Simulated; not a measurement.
# Heat carried by phonons in Ac2O3 (P-3m1), part 3 of 3

How well does the lattice of Ac2O3 conduct heat?

DFT LDA, scalar-relativistic, plane waves, PAW.

So far, highest frequency (cm⁻¹): step 6 (a first look at the harmonic spectrum) 504.

The database entry behind the starting cell is an old determination (1949), so it need not match the best structure at ambient conditions.

### 7. Third-order constants and the Boltzmann equation (continued)

The lattice thermal conductivity by temperature:

| temperature (K) | RTA xx (W/m/K) | RTA zz (W/m/K) | full xx (W/m/K) | full zz (W/m/K) |
| --- | --- | --- | --- | --- |
| 50 | 13.0 | 11.3 | 13.4 | 11.5 |
| 100 | 6.12 | 4.97 | 6.29 | 5.07 |
| 150 | 4.27 | 3.34 | 4.38 | 3.41 |
| 200 | 3.35 | 2.58 | 3.43 | 2.63 |
| 300 | 2.39 | 1.85 | 2.44 | 1.88 |
| 400 | 1.90 | 1.49 | 1.94 | 1.52 |
| 500 | 1.61 | 1.29 | 1.64 | 1.31 |
| 600 | 1.41 | 1.16 | 1.44 | 1.17 |
| 800 | 1.18 | 0.998 | 1.20 | 1.01 |
| 1000 | 1.04 | 0.910 | 1.06 | 0.919 |

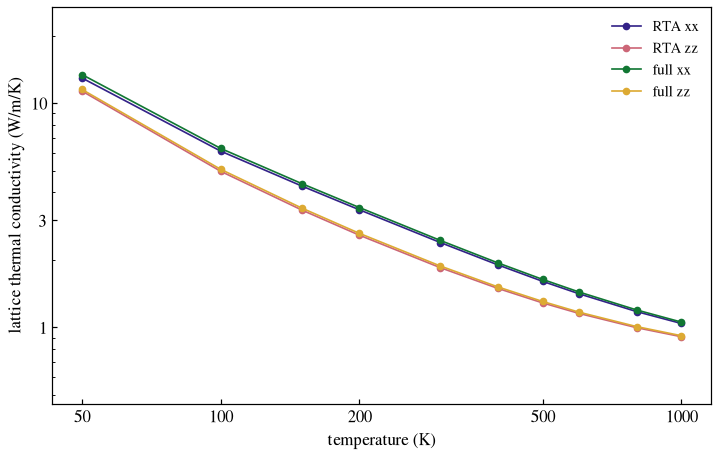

Lattice thermal conductivity against temperature.

The modes has structure finer than the step of the table below, so its rows give means over 50 cm⁻¹, whole bins alone (the curve runs from -10 to 529 cm⁻¹). Peaks (cm⁻¹: height): Ac 57.7: 0.0671, 84.8: 0.0773, 118.7: 0.0416; O 186.5: 0.0508, 294.8: 0.0609, 372.7: 0.0765, 450.7: 0.0497, 484.5: 0.0425.

Phonopy on the run's constants, 17x17x9 mesh, Gaussian sigma 3.8 cm⁻¹. Table of modes by wavenumber; means over each step; values in 1/cm⁻¹/cell:

| wavenumber (cm⁻¹) | Ac | O |
| --- | --- | --- |
| 50 | 0.0405 | 0.00415 |
| 100 | 0.0468 | 0.00504 |
| 150 | 0.0218 | 0.0154 |
| 200 | 0.00684 | 0.0335 |
| 250 | 3.8e-4 | 0.00449 |
| 300 | 1.0e-3 | 0.0411 |
| 350 | 4.0e-4 | 0.0289 |
| 400 | 7.9e-5 | 0.00929 |
| 450 | 3.8e-4 | 0.0224 |
| 500 | 5.7e-4 | 0.0155 |

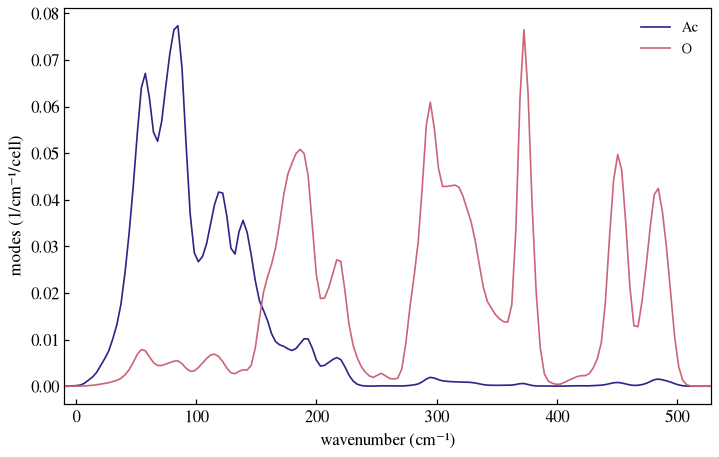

Modes against wavenumber.

Distinct triplets, nearest first. Third order norms, by row:

| sites | side 1 (Å) | side 2 (Å) | side 3 (Å) | norm of the 27 components (eV/Å³) |
| --- | --- | --- | --- | --- |
| Ac-Ac-Ac | 0 | 0 | 0 | 44.2 |
| O-O-O | 0 | 0 | 0 | 0 |
| O-O-O | 0 | 0 | 0 | 41.41 |
| Ac-O-O | 0 | 2.45 | 2.45 | 21.92 |
| Ac-O-Ac | 0 | 2.45 | 2.45 | 23.9 |
| Ac-Ac-O | 0 | 2.5 | 2.5 | 20.72 |
| Ac-O-O | 0 | 2.5 | 2.5 | 17.92 |
| Ac-Ac-O | 0 | 2.82 | 2.82 | 5.463 |
| Ac-O-O | 0 | 2.82 | 2.82 | 4.411 |
| Ac-O-O | 2.45 | 2.5 | 2.96 | 1.398 |
| O-O-O | 0 | 2.96 | 2.96 | 3.73 |
| Ac-O-O | 2.45 | 2.82 | 3.26 | 1.014 |
| O-O-O | 0 | 3.26 | 3.26 | 1.952 |
| O-O-O | 0 | 3.26 | 3.26 | 2.168 |
| Ac-O-O | 2.82 | 3.26 | 3.82 | 0.269 |
| Ac-O-O | 0 | 3.82 | 3.82 | 1.141 |
| Ac-O-Ac | 0 | 3.82 | 3.82 | 1.368 |
| Ac-Ac-O | 2.82 | 2.82 | 3.91 | 1.024 |
| Ac-Ac-O | 2.45 | 3.82 | 3.91 | 0.492 |
| Ac-Ac-Ac | 0 | 3.91 | 3.91 | 3.553 |
| Ac-Ac-O | 2.45 | 2.5 | 3.97 | 1.251 |
| Ac-Ac-Ac | 0 | 3.97 | 3.97 | 5.03 |

Born charge (rows field, columns displacement) (e), principal values of the symmetric part by kind of site:

| atom | atoms with these values | low | middle | high | mean |
| --- | --- | --- | --- | --- | --- |
| Ac1 | 2 | 3.85 | 4.06 | 4.06 | 3.99 |
| O3 | 1 | -2.69 | -2.69 | -2.51 | -2.63 |
| O4 | 2 | -2.71 | -2.71 | -2.59 | -2.67 |

In full for O4:

```
-2.71  0.00  0.00
 0.00 -2.71  0.00
 0.00  0.00 -2.59
```

RTA, 300 K. Kappa by branch, by row:

| branch (by rank) | mean frequency (THz) | mean rms speed (km/s) | median lifetime (ps) | share of kappa |
| --- | --- | --- | --- | --- |
| 1 | 1.48 | 1.13 | 2.44 | 0.201 |
| 2 | 1.79 | 1.25 | 2.27 | 0.216 |
| 3 | 2.34 | 1.15 | 1.8 | 0.162 |
| 4 | 2.75 | 1.15 | 1.68 | 0.052 |
| 5 | 3.39 | 1.43 | 0.831 | 0.082 |
| 6 | 4.29 | 1.32 | 0.845 | 0.039 |
| 7 | 5.19 | 1.05 | 0.586 | 0.016 |
| 8 | 5.52 | 1.27 | 0.616 | 0.028 |
| 9 | 6.52 | 1.98 | 0.648 | 0.09 |
| 10 | 8.96 | 1.4 | 0.42 | 0.027 |
| 11 | 9.33 | 1.42 | 0.503 | 0.033 |
| 12 | 9.89 | 1.53 | 0.508 | 0.026 |
| 13 | 11.21 | 0.42 | 0.335 | 0.001 |
| 14 | 13.42 | 1.19 | 0.359 | 0.018 |
| 15 | 14.48 | 1.09 | 0.432 | 0.01 |

Spectral kappa at 300 K against frequency; read off at these points; values in W/m/K/THz:

| frequency (THz) | relaxation time (W/m/K/THz) | full solution (W/m/K/THz) |
| --- | --- | --- |
| 0.25 | 0.194 | 0.192 |
| 0.75 | 0.736 | 0.731 |
| 1.25 | 0.603 | 0.611 |
| 2.75 | 0.277 | 0.296 |
| 3.75 | 0.0894 | 0.0959 |
| 4.75 | 0.0631 | 0.0625 |
| 6.25 | 0.0869 | 0.0922 |
| 7.25 | 0.0438 | 0.0450 |
| 8.25 | 0.0238 | 0.0244 |
| 9.25 | 0.100 | 0.101 |
| 9.75 | 0.111 | 0.112 |
| 10.75 | 0.0176 | 0.0197 |
| 11.75 | 0.0152 | 0.0154 |
| 12.75 | 0.0170 | 0.0185 |
| 14.25 | 0.0223 | 0.0214 |
| 15.25 | 1.7e-4 | 1.5e-4 |

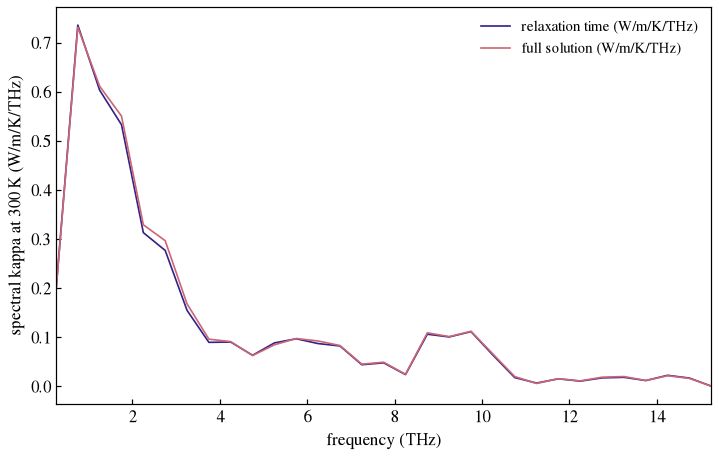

Spectral kappa at 300 K, plotted against frequency.

Relaxation-time solution. Table of share of κ carried by shorter paths by mean free path:

| mean free path (nm) | 50 K | 300 K | 1000 K |
| --- | --- | --- | --- |
| 0.316 | 0 | 0.005 | 0.144 |
| 0.464 | 0 | 0.015 | 0.242 |
| 0.681 | 0 | 0.047 | 0.358 |
| 1 | 0 | 0.117 | 0.46 |
| 1.47 | 0 | 0.206 | 0.544 |
| 2.15 | 0 | 0.311 | 0.625 |
| 3.16 | 0.002 | 0.416 | 0.687 |
| 4.64 | 0.006 | 0.504 | 0.738 |
| 6.81 | 0.015 | 0.587 | 0.801 |
| 10 | 0.031 | 0.66 | 0.836 |
| 14.7 | 0.062 | 0.722 | 0.878 |
| 21.5 | 0.114 | 0.784 | 0.891 |
| 31.6 | 0.196 | 0.828 | 0.952 |
| 46.4 | 0.269 | 0.863 | 0.982 |
| 68.1 | 0.353 | 0.885 | 1 |
| 100 | 0.457 | 0.935 | 1 |
| 147 | 0.544 | 0.982 | 1 |
| 215 | 0.637 | 1 | 1 |
| 316 | 0.696 | 1 | 1 |
| 464 | 0.783 | 1 | 1 |
| 681 | 0.811 | 1 | 1 |
| 1000 | 0.89 | 1 | 1 |
| 1470 | 0.927 | 1 | 1 |
| 2150 | 1 | 1 | 1 |

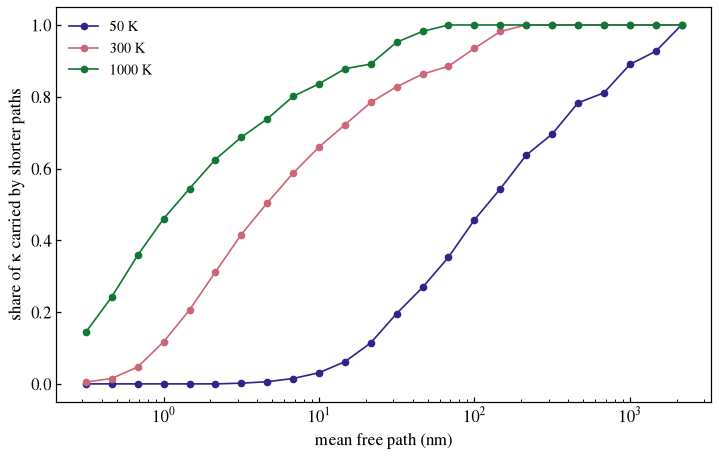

Share of κ carried by shorter paths, plotted against mean free path.

300 K; a sample spread over frequency. Mode lifetimes, by row, the first 40 of 90 rows:

| q1 | q2 | q3 | branch | frequency (THz) | rms speed (km/s) | three-phonon rate (1/ps) | isotope rate (1/ps) | lifetime (ps) | mean free path (nm) |
| --- | --- | --- | --- | --- | --- | --- | --- | --- | --- |
| 0 | 0.0667 | -0.1111 | 1 | 0.319 | 1.51 | 0.109 | 6.39e-10 | 9.21 | 13.9 |
| 0.0667 | 0.1333 | 0.1111 | 1 | 0.952 | 2.58 | 0.191 | 9.74e-8 | 5.24 | 13.5 |
| 0 | 0.0667 | -0.4444 | 1 | 1.211 | 1.08 | 0.341 | 2.32e-7 | 2.93 | 3.16 |
| 0.0667 | 0.0667 | 0 | 3 | 1.358 | 3.83 | 0.144 | 5.91e-7 | 6.95 | 26.6 |
| 0.0667 | 0.1333 | 0.3333 | 2 | 1.476 | 1.38 | 0.215 | 5.22e-7 | 4.66 | 6.42 |
| 0 | 0.3333 | -0.4444 | 2 | 1.553 | 0.22 | 0.446 | 6.96e-6 | 2.24 | 0.5 |
| 0 | 0.4 | -0.2222 | 1 | 1.617 | 1.01 | 0.437 | 1.84e-6 | 2.29 | 2.31 |
| 0.1333 | 0.3333 | 0.4444 | 1 | 1.69 | 0.71 | 0.392 | 7.27e-6 | 2.55 | 1.81 |
| 0 | 0.4667 | -0.4444 | 2 | 1.746 | 0.31 | 0.58 | 3.05e-6 | 1.72 | 0.538 |
| 0 | 0.0667 | -0.4444 | 3 | 1.824 | 1.13 | 0.221 | 1.61e-6 | 4.53 | 5.13 |
| 0.1333 | 0.1333 | 0.4444 | 3 | 1.894 | 1.4 | 0.442 | 2.06e-6 | 2.26 | 3.16 |
| 0.2667 | 0.3333 | 0.3333 | 1 | 2.011 | 0.95 | 0.372 | 3.42e-6 | 2.69 | 2.56 |
| 0 | 0.0667 | 0.4444 | 4 | 2.107 | 0.15 | 0.101 | 7.06e-7 | 9.93 | 1.54 |
| 0.2 | 0.3333 | 0.2222 | 2 | 2.192 | 1 | 0.434 | 3.21e-6 | 2.3 | 2.31 |
| 0 | 0.1333 | 0.1111 | 4 | 2.261 | 0.27 | 0.296 | 2.23e-6 | 3.38 | 0.91 |
| 0 | 0.3333 | -0.4444 | 3 | 2.315 | 0.92 | 0.551 | 2.97e-6 | 1.81 | 1.67 |
| 0 | 0.2667 | 0.2222 | 4 | 2.379 | 0.79 | 0.357 | 3.56e-6 | 2.8 | 2.23 |
| 0 | 0.0667 | 0.2222 | 5 | 2.439 | 1.82 | 0.229 | 3.63e-7 | 4.37 | 7.95 |
| 0.1333 | 0.2 | 0.4444 | 4 | 2.504 | 0.74 | 0.287 | 3.07e-6 | 3.48 | 2.56 |
| 0 | 0.4 | 0 | 3 | 2.556 | 1.97 | 0.712 | 1.27e-5 | 1.4 | 2.77 |
| 0.1333 | 0.2667 | 0.4444 | 4 | 2.607 | 0.61 | 0.403 | 4.00e-6 | 2.48 | 1.5 |
| 0.1333 | 0.2667 | -0.3333 | 4 | 2.681 | 0.92 | 0.759 | 6.53e-6 | 1.32 | 1.21 |
| 0.1333 | 0.4 | 0.4444 | 4 | 2.773 | 1 | 0.667 | 4.10e-6 | 1.5 | 1.5 |
| 0.0667 | 0.4667 | 0 | 4 | 2.906 | 1.34 | 0.79 | 3.97e-6 | 1.27 | 1.69 |
| 0.1333 | 0.3333 | -0.2222 | 4 | 3.114 | 2.15 | 1 | 9.70e-6 | 0.995 | 2.14 |
| 0.2 | 0.3333 | 0.1111 | 4 | 3.275 | 1.9 | 1.18 | 1.77e-5 | 0.849 | 1.62 |
| 0.0667 | 0.4 | 0.3333 | 5 | 3.404 | 1.77 | 1.69 | 6.24e-5 | 0.592 | 1.05 |
| 0.0667 | 0.2 | 0.2222 | 5 | 3.514 | 2.3 | 0.685 | 1.12e-5 | 1.46 | 3.36 |
| 0 | 0.4667 | 0.1111 | 5 | 3.64 | 0.94 | 0.909 | 1.40e-5 | 1.1 | 1.03 |
| 0.1333 | 0.1333 | 0.4444 | 6 | 3.715 | 0.85 | 1.35 | 3.21e-5 | 0.738 | 0.624 |
| 0.0667 | 0.0667 | 0.3333 | 6 | 3.873 | 1.31 | 1.05 | 5.79e-6 | 0.955 | 1.25 |
| 0.2667 | 0.3333 | 0.3333 | 6 | 4.06 | 1.66 | 1.97 | 1.95e-5 | 0.508 | 0.845 |
| 0.0667 | 0.2667 | 0.2222 | 6 | 4.176 | 2.12 | 1.72 | 1.65e-5 | 0.583 | 1.23 |
| 0.0667 | 0.3333 | 0 | 6 | 4.309 | 1.97 | 0.84 | 3.31e-6 | 1.19 | 2.35 |
| 0.2 | 0.4 | 0 | 6 | 4.462 | 0.93 | 1.12 | 8.34e-6 | 0.895 | 0.83 |
| 0 | 0.0667 | -0.2222 | 7 | 4.596 | 0.55 | 1.57 | 0.00176 | 0.636 | 0.35 |
| 0.0667 | 0.4 | -0.2222 | 6 | 4.7 | 1.31 | 1.23 | 2.57e-4 | 0.812 | 1.06 |
| 0 | 0.2 | 0.2222 | 7 | 4.838 | 1.07 | 2.28 | 0.00232 | 0.438 | 0.466 |
| 0.1333 | 0.1333 | 0.3333 | 7 | 4.986 | 1.68 | 2.31 | 0.00213 | 0.433 | 0.726 |
| 0.1333 | 0.1333 | 0.3333 | 8 | 5.074 | 1.68 | 2.09 | 0.00243 | 0.477 | 0.802 |

Without the LO-TO term. Gamma linewidths, by row:

| branch | frequency (cm⁻¹) | three-phonon rate (1/ps) | isotope rate (1/ps) | FWHM (cm⁻¹) |
| --- | --- | --- | --- | --- |
| 4 | 77.7 | 0.226 | 1.43e-7 | 1.2 |
| 5 | 77.7 | 0.226 | 1.43e-7 | 1.2 |
| 6 | 148.1 | 1.26 | 3.27e-7 | 6.72 |
| 7 | 150.7 | 2.15 | 2.00e-4 | 11.4 |
| 8 | 150.7 | 2.15 | 2.00e-4 | 11.4 |
| 9 | 167.9 | 2.4 | 8.04e-4 | 12.7 |
| 10 | 339.7 | 1.24 | 9.01e-4 | 6.59 |
| 11 | 339.7 | 1.24 | 9.01e-4 | 6.59 |
| 12 | 363.4 | 1.62 | 0.00327 | 8.6 |
| 13 | 370.8 | 3.32 | 0.0267 | 17.8 |
| 14 | 370.8 | 3.32 | 0.0267 | 17.8 |
| 15 | 411 | 6.9 | 3.37e-4 | 36.6 |

W/m/K, third of the trace; RTA populations with a boundary rate v/L added to each mode (Matthiessen's rule). Kappa by grain size, by row:

| T (K) | bulk | 10 nm | 30 nm | 100 nm | 300 nm | 1000 nm | 10000 nm | 100000 nm |
| --- | --- | --- | --- | --- | --- | --- | --- | --- |
| 100 | 5.676 | 1.859 | 2.89 | 3.955 | 4.717 | 5.262 | 5.624 | 5.67 |
| 300 | 2.019 | 1.212 | 1.523 | 1.769 | 1.906 | 1.979 | 2.015 | 2.018 |
| 600 | 1.029 | 0.7342 | 0.8625 | 0.9545 | 0.999 | 1.019 | 1.028 | 1.029 |

W/m/K, third of the trace; RTA populations with the isotope rates scaled. Kappa by mass disorder, by row:

| T (K) | no isotopes | as typed | variance x 3 | variance x 10 | variance x 30 |
| --- | --- | --- | --- | --- | --- |
| 100 | 5.68 | 5.676 | 5.668 | 5.642 | 5.582 |
| 300 | 2.02 | 2.019 | 2.016 | 2.008 | 1.987 |
| 600 | 1.03 | 1.029 | 1.029 | 1.026 | 1.019 |

At 300 K the relaxation-time value is 2.21 W/(m K).

### 8. Outcome

| Item | Value |
| --- | --- |
| highest frequency | 504.2 cm⁻¹ |
| Debye temperature from the second moment | 488 K |
| κ at 300 K (relaxation time) | 2.21 W/m/K |
| κ at 300 K (full solution) | 2.255 W/m/K |
| mean free path at half of κ | 4.55 nm |
| share of κ above the three lowest branches | 0.422 |

What this shows: The lattice of Ac2O3 conducts 2.25 W/(m K) at 300 K by LDA (mean over directions, full solution). The full solution lies +2 % from the relaxation-time value at 300 K, so the relaxation-time approximation serves here. Above 300 K the relaxation-time κ falls as T^-0.69; the coherence part, which does not fall like the populations, is one cause of the flatter curve. The tensor is anisotropic, with a ratio of 1.3 between its largest and smallest diagonal entries. Grains of 100 nm would keep 88 % of the bulk value at 300 K, and grains of 1 µm 98 %. Removing the natural isotope disorder raises κ at 300 K by 0 %. The sum rules changed one orbit of cubic constants by up to 21 %; by the manual a large change points to a short cutoff or, on a small and distant orbit, to noisy forces. Below 100 K the values hang on the q-mesh and, in a real crystal, on its size. The conductivities include the coherence part between close branches; the shares for grains, isotopes, branches and paths are of the relaxation-time populations alone. Cubic couplings among atoms farther apart than the pair cutoff are dropped, and neither the cutoff nor the q-mesh was shown to be converged here. The interpolation has no quadrupole term, so branches near the zone centre are less sure, since this crystal has sites that are not centres of inversion. The PAW files were made for PBE and are used here under another functional, for which the program regenerates the frozen cores. The series or run stands on the volume of the database entry, not on this functional's own equilibrium cell.

Measured cost of this study's runs, whether or not they are used above (LDA, Ac2O3, k-mesh 6×6×4, cutoff 590 eV), all on 1 × NVIDIA GB200 with 18 threads of Arm Neoverse V2, shared host:

| run | atoms | q-mesh | supercell | third-order supercell | dense mesh | runs | wall time |
| --- | --- | --- | --- | --- | --- | --- | --- |
| SCF | 5 | – | – | – | – | 1 | 2.5 s |
| cell relaxation | 5 | – | – | – | – | 3 | 2.5 to 6.1 s each |
| DFPT phonons | 5 | 3×3×2 | – | – | – | 1 | 16 s |
| finite-displacement phonons and thermal conductivity | 5 in the unit cell | – | 3×3×2 | 3×3×2 | 15×15×9 | 1 | 9.8 min |

[Logs are printed without paths, hosts, clocks, repeated set-up lines and the standing remarks that a program may print on its own settings, such as how far it seeks lower states.]

[Hosts, paths, dates, database ids (printed as entryN), source tags and the programs' standing remarks are cut or masked in the printed files.]

[A step with changed settings may run another functional than the one named; its input shows which.]
